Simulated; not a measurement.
# Mg₂Ge: the dielectric function

Mg₂Ge in the cubic space group Fm3̄m, with a = 6.378 Å. The run used r²SCAN, for independent particles, on a mesh of 11 × 11 × 11 k-points, with Gaussian lines of 0.33 eV full width.

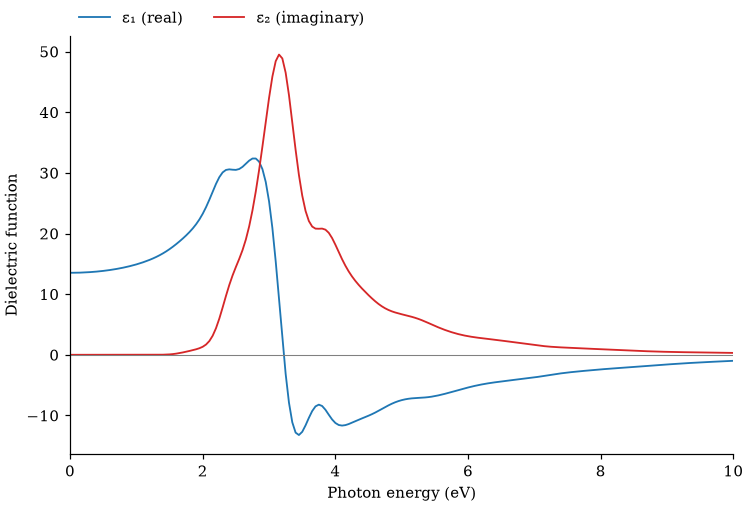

The curve of ε₁ starts from ε∞ = 13.52, which gives a refractive index of 3.68 for light well below the gap. ε₂ is largest at 3.1 eV, where it reaches 49.5. ε₁ turns negative at 3.2 eV. The smallest vertical gap on the mesh is 1.64 eV.

Weak waves in the curves can still stem from the k-mesh. The attraction between electron and hole is left out; it would move strength to lower energies. Local fields are left out too. The smallest gap of all, 0.44 eV on the mesh, is indirect; the weak absorption that sets in there needs phonons and is missing here. r²SCAN as a rule gives too small gaps, so direct absorption probably starts at a higher energy in the real crystal.

Unless a measurement is named, the values are calculated.

Run time: 35 s on 2 threads of Intel Xeon 6975P-C (Granite Rapids), shared host (SCF and optical response, r2SCAN, Mg2Ge, 3 atoms, k-mesh 8×8×8, cutoff 500 eV, dense mesh 11×11×11).
